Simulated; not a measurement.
# The complex V_O-C_P in YPO4 (I4_1/amd) at charge +2, part 2 of 2

Aim: the structure, spin and electronic states of V_O-C_P in YPO4 (I4_1/amd) with charge +2. The model is a cell of 48 host atoms with 1 site emptied and C put on another atom's site.

Plane-wave PAW DFT, PBEsol; relaxation and single points of a defect supercell at fixed charge in a uniform background.

So far: The starting structure; Relaxing the atoms, PBEsol.

## 3. Single point on the relaxed structure

Level of this step: plane-wave PAW DFT, PBEsol; single point of a charged defect supercell on the structure relaxed with PBEsol.

This run also reports how far each state near the gap is spread, and the spin density at the nuclei.

The input, qp2_M1.point/input.yaml:

```yaml
crystal:
  checkpoint: "../qp2_M1.relax.run"
  host: checkpoint
total_charge: 2
basis:
  ecutwfc: 420
  xc_grid: 2
hamiltonian:
  xc: pbesol
kpoints:
  mp_grid: { grid: [1, 1, 1] }
magnetization:
  spin_polarized: true
  initial_magnetization: 1
  spin_locking: { lock_magnetization: hard }
scf:
  occupations: { method: fixed }
  max_iter: 60
output:
  forces: true
  eigenvalues: true
  charged_corrections:
    epsilon: [3.21, 3.21, 3.63]
    static_epsilon: [8.66, 8.66, 9.87]
    defect_position: [0.791602, 0.378926, 0.208398]
  eigenstates: { localisation: true }
  populations: true
  efg: {}
checkpoint:
  read: "../qp2_M1.relax.run"
  write: "../qp2_M1.point.run"
  compress: false
  write_wavefunctions: false
  write_every: 100000
```

On the command line:

```
$ dft run input.yaml --threads 2 --pin off --max-ram 3768MiB --backend cpu --events-out ev --progress --plain --runs-dir out
```

Numbers of over 12 decimals in the logs are rounded to 6 here.

The log of the run:

```text
[...]
crystal.checkpoint: the structure is that of <dir>, a `relax` run, at its step 8: its result, under pbesol at a charge of 2 e; 47 atoms read, 0 with a starting moment; crystal.structure_sha256 for this input is
Y: output.efg is read without spin–orbit coupling, which moves field gradients at and beside such atoms by some per cent and up to a factor of two; PAW files take it under magnetization.noncollinear and magnetization.spin_orbit
[...]
Crystal: 47 atoms, lattice volume = 570.072 Å³
Basis set: ecut = 420 eV, 11153 PW (Γ), exchange–correlation on 128×128×144 points (8 copies of the dense FFT grid, shifted against one another)
Bands: 203, of which v1, the nominal top of the filled ones, is band 156 counted from 1 (155 counted from 0)
Symmetry: 1 space group operations
[...]
k-points: 1
[...]
Starting moments: Σ|m| = 1 μB on 47 of 47 sites; this step starts from the density that it was given
[...]
SCF iter   1: F=—  HF=-53252.800492 eV  |F-HF|=—  |Δ(HF+E_count)|=         —  Δρ=8.26e-7 (↑7.98e-7 ↓8.26e-7)  dr2=1.08e-8  dr2_m=2.15e-10  M=1.000 μB ∫|m|=1.161 μB  β_m=0.30  ethr=1.10e-11  ⟨swp⟩=3.0  Hψ=992  notcnv=0
[...]
SCF iter   2: F=-53252.800492 eV  HF=-53252.800492 eV  |F-HF|=8.61e-9  |Δ(HF+E_count)|=   4.64e-9  Δρ=6.12e-7 (↑5.99e-7 ↓6.12e-7)  dr2=6.94e-9  dr2_m=1.14e-10  M=1.000 μB ∫|m|=1.161 μB  ethr=3.48e-12  ⟨swp⟩=2.0  Hψ=709  notcnv=0
SCF 1 converged in 2 iterations: F = -53252.800492 eV  dr2 = 6.94e-9
[...]
SCF converged after 2 iterations
Magnetization: 1.0000 μB (156.0000 up, 155.0000 down)
Absolute magnetization: 1.1616 μB (∫|ρ↑−ρ↓|, with the PAW one-centre terms)
[...]
Per-site moments (μB) at R_I (Å): [(-0.00133821, 0.932106), (-0.00128844, 0.946586), (-0.000987219, 0.902194), [... 44 left out ...]
Free energy (F): -53252.800492 eV
[...]
Internal energy: -53252.800492 eV  (E = F + TS)
E sigma→0 (E₀):  -53252.800492 eV
Fermi energy:    6.280817 (↑ 6.280817, ↓ 6.122867) eV
[...]
--- Forces (eV/Å), atoms counted from 1 ---
  atom   1  Y     -0.00468195     0.00074321     0.00052128
  atom   2  Y      0.00036062     0.00069790    -0.00132367
  atom   3  Y     -0.00130509     0.00201008     0.00077228
  [... 3 atoms left out ...]
  atom   7  Y     -0.00363677    -0.00126299     0.00326940
  [... 4 atoms left out ...]
  atom  12  C      0.00355963    -0.00167873     0.00978900
  [... 6 atoms left out ...]
  atom  19  O      0.00418958    -0.00340953     0.00342268
  atom  20  O     -0.00012499     0.00164366    -0.00063185
  [... 6 atoms left out ...]
  atom  27  O     -0.00439224     0.00142211    -0.00912012
  [... 2 atoms left out ...]
  atom  30  O      0.00079405    -0.00151344    -0.00029779
  atom  31  O      0.00409099     0.00348654     0.00337160
  [... 4 atoms left out ...]
  atom  36  O     -0.00184175    -0.00422372     0.00465992
  [... 6 atoms left out ...]
  atom  43  O      0.00212118    -0.00220461    -0.00181259
  [... 4 atoms left out ...]
  max |Σ_I F_I| component: 5.72e-5 eV/Å
--- PAW observables at the nuclei: V_zz in 10²¹ V/m², potentials from the cell's mean, atoms counted from 1 ---
  [... 4 lines on atoms farther from the defect left out ...]
  atom   3  Y  V_zz =   +11.235203   η = 0.6110   by run symmetry: allowed
            electrostatic potential = -5713.793977 V   contact ρ = 443145.134552 e/Å³   contact ρ_s (e/Å³): all electrons -0.027847, valence -0.027926
  [... 6 lines on atoms farther from the defect left out ...]
  atom   7  Y  V_zz =    +6.628831   η = 0.5642   by run symmetry: allowed
[...]
atom  12  C  V_zz =    +2.246163   η = 0.1133   by run symmetry: allowed
[...]
atom  19  O  V_zz =    +8.106547   η = 0.0645   by run symmetry: allowed
[...]
atom  20  O  V_zz =    +8.142290   η = 0.0397   by run symmetry: allowed
[...]
atom  27  O  V_zz =   +11.586520   η = 0.8078   by run symmetry: allowed
[...]
atom  30  O  V_zz =    +8.141797   η = 0.0394   by run symmetry: allowed
[...]
atom  31  O  V_zz =    +8.107230   η = 0.0640   by run symmetry: allowed
[...]
atom  36  O  V_zz =   +10.809601   η = 0.6378   by run symmetry: allowed
[...]
atom  43  O  V_zz =   +10.813472   η = 0.6369   by run symmetry: allowed
[...]
F Makov-Payne    = n/a  (the rows are of the electrons' constant alone; dft place-levels tells what screens the charge)
[...]
--- Band table (eV) ---
[...]
--- Löwdin populations: 47 sites ---
  site symbol       q [e]    m [muB]
     0      Y      9.7345    -0.0061
     1      Y      9.7360    -0.0056
     2      Y      9.7073    -0.0045
  [... 3 atoms left out ...]
     6      Y      9.7035    -0.0058
  [... 4 atoms left out ...]
    11      C      3.2782    -0.0101
  [... 6 atoms left out ...]
    18      O      6.7042     0.0180
    19      O      6.7005     0.0330
  [... 6 atoms left out ...]
    26      O      6.4132     0.0877
  [... 2 atoms left out ...]
    29      O      6.7005     0.0330
    30      O      6.7042     0.0180
  [... 4 atoms left out ...]
    35      O      6.4033     0.0684
  [... 6 atoms left out ...]
    42      O      6.4033     0.0683
  [... 4 atoms left out ...]
  spilling = 0.010432 (of n_electrons = 311.000000)
```

The job ended after 18 s (2 threads of Arm Neoverse V2, shared host; peak memory 0.99 GiB; 35 s of CPU time).

From eigenstates.tsv, first k-point; energies on the run's zero. The participation number counts the atoms that a state is spread over, of 47; bands count from 0.

| spin | band | energy (eV) | occupation | participation | largest share on | share |
| --- | --- | --- | --- | --- | --- | --- |
| down | 149 | 5.854 | 1.00 | 17.3 | O24 | 0.11 |
| down | 150 | 5.889 | 1.00 | 22.3 | O35 | 0.07 |
| down | 151 | 5.901 | 1.00 | 12.2 | O44 | 0.16 |
| down | 152 | 5.979 | 1.00 | 10.5 | O18 | 0.12 |
| down | 153 | 6.048 | 1.00 | 10.1 | O26 | 0.12 |
| down | 154 | 6.123 | 1.00 | 8.3 | O27 | 0.22 |
| down | 155 | 6.400 | 0.00 | 27.1 | O27 | 0.08 |
| down | 156 | 11.344 | 0.00 | 9.8 | Y3 | 0.22 |
| down | 157 | 11.819 | 0.00 | 7.6 | C12 | 0.31 |
| down | 158 | 12.389 | 0.00 | 6.7 | Y7 | 0.35 |
| down | 159 | 12.489 | 0.00 | 17.8 | Y7 | 0.20 |
| up | 150 | 5.809 | 1.00 | 23.0 | O25 | 0.07 |
| up | 151 | 5.828 | 1.00 | 11.2 | O44 | 0.13 |
| up | 152 | 5.879 | 1.00 | 10.9 | O18 | 0.12 |
| up | 153 | 5.949 | 1.00 | 10.0 | O26 | 0.12 |
| up | 154 | 5.973 | 1.00 | 9.0 | O27 | 0.20 |
| up | 155 | 6.281 | 1.00 | 31.1 | O32 | 0.04 |
| up | 156 | 11.337 | 0.00 | 9.8 | Y3 | 0.22 |
| up | 157 | 11.811 | 0.00 | 7.6 | C12 | 0.31 |
| up | 158 | 12.386 | 0.00 | 6.7 | Y7 | 0.35 |
| up | 159 | 12.480 | 0.00 | 17.8 | Y7 | 0.20 |
| up | 160 | 12.495 | 0.00 | 5.6 | Y3 | 0.38 |

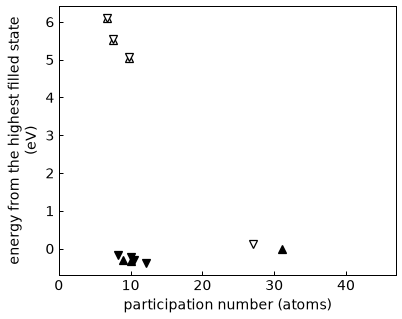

States next to the filling edge at the first k-point: energy against spread. Filled marks are occupied, open marks empty; triangles up and down are the spins.

Under PBEsol at the zone centre alone, the highest filled state is spin up, spread over 31 of 47 atoms, and the lowest empty one, 0.12 eV above it, is spin down, spread over 27 of 47 atoms.

Löwdin populations of the atoms near the centre, and their excess over far atoms of the same element, which can also hold differences between inequivalent host sites (the log counts sites from 0):

| atom | distance from the centre (Å) | electrons | excess |
| --- | --- | --- | --- |
| C12 | 1.29 | 3.278 | - |
| O27 | 1.70 | 6.413 | -0.281 |
| O43 | 1.89 | 6.403 | -0.291 |
| O36 | 1.90 | 6.403 | -0.291 |
| Y7 | 2.67 | 9.704 | -0.047 |
| O30 | 3.00 | 6.701 | 0.007 |
| O20 | 3.01 | 6.701 | 0.007 |
| O19 | 3.18 | 6.704 | 0.010 |

The largest moments in the atoms' spheres: O27 0.05, O36 0.04, O43 0.04, O32 0.04, O34 0.04, O33 0.03 μB.

Contact couplings A = (2/3) μ0 ge μB gN μN ρs / (2S h), for each element's most abundant magnetic isotope:

| atom | isotope | distance from the centre (Å) | contact spin density (e/Å³) | A (MHz) |
| --- | --- | --- | --- | --- |
| P13 | 31P | 3.62 | -0.0506 | -13.6 |
| P15 | 31P | 3.62 | -0.0506 | -13.6 |
| P9 | 31P | 5.15 | -0.0489 | -13.1 |
| P11 | 31P | 5.16 | -0.0489 | -13.1 |
| P14 | 31P | 4.55 | -0.0463 | -12.4 |
| P10 | 31P | 5.55 | -0.0286 | -7.7 |
| P16 | 31P | 3.42 | -0.0269 | -7.2 |
| C12 | 13C | 1.29 | -0.0391 | -6.5 |
| O27 | 17O | 1.70 | 0.0320 | -2.9 |
| Y5 | 89Y | 3.53 | -0.0610 | 2.0 |

From the caveats of place-levels on the PBEsol run of this state at the zone centre alone, each cut to its opening words:

- charge +2 (1 μB): how wide its charge is, is not read beside other atoms or cores, and a band state would take no correction
- charge +2 (1 μB): its only k-point is the zone centre, where a defect's energies can be off by tenths of an eV or more
- charge +2 (1 μB): a band-filling correction moves a carrier to the host's band edge, which changes its energy by -0.413 eV
- charge +2 (1 μB): the far atoms show a dipole or second moment of the defect's charge, for which the correction takes or leaves out 0.054 eV: further moments aren't read, and [...]
- charge +2 (1 μB): its displacements don't fall off away from the defect: farther atoms stand 0.018 Å off the host's places
- charge +2 (1 μB): flagged: stability check not made

## 4. Summary of results

```json
{
  "charge": "+2",
  "total moment": "1.00 μB, locked in the input",
  "energy gained in the first finished relaxation of this state as set up": "6.38 eV, from the randomly displaced start",
  "largest displacement from the ideal sites": "0.53 Å",
  "atoms nearest to the centre": "C 1.29, O 1.70, O 1.89, O 1.90, Y 2.67, O 3.00, O 3.01 Å",
  "highest filled state at the first k-point": "spin up, spread over 31 of 47 atoms",
  "lowest empty state at the first k-point": "0.12 eV above it, spin down, spread over 27 of 47 atoms",
  "largest moment in an atom's sphere": "0.05 μB on O27"
}
```

What this shows: At charge +2 the cell relaxes by 6.38 eV from its start (a figure that depends in part on that start) in its first finished relaxation; after the last one (PBEsol) atoms stand up to 0.53 Å from the ideal sites; at the first k-point the highest filled state is spread over 31 of 47 atoms and the lowest empty one lies 0.12 eV above it. place-levels (PBEsol) holds charge +2 at 1 μB, and puts (+2/+1) at 0.00 eV (with band filling) above the valence top, with a gap of 6.08 eV. The energy fell by 6.382 eV from the randomly displaced start; against the sites as typed, C12 ends farthest off, by 0.53 Å, once the mean shift is taken out. Under PBEsol at the zone centre alone, the place-levels run that reads this state adds a band-filling term of -0.41 eV, which it does where it finds carriers beyond a band edge of the host. Under PBEsol the spin or a carrier reads as spread out; as far as it is, those hyperfine couplings shrink as the cell grows and aren't those of a centre alone. What this leaves open: sampling at the zone centre alone can move energies of charged and open-shell states by tenths of an eV or more in cells of this size; PBEsol makes the gap too small and tends to spread out bound carriers.

[Logs are printed without paths, hosts, clocks, repeated set-up lines and the standing remarks that a program may print on its own settings, such as how far it seeks lower states.]

[Hosts, paths, dates, database ids (printed as entryN), source tags and the programs' standing remarks are cut or masked in the printed files.]

[A defect's name tells the site on which it was built; relaxed atoms can leave that site.]

[For some hosts the program warned that the k-mesh of the response run may be too coarse for force constants and the static dielectric constant; such warnings are not shown here.]
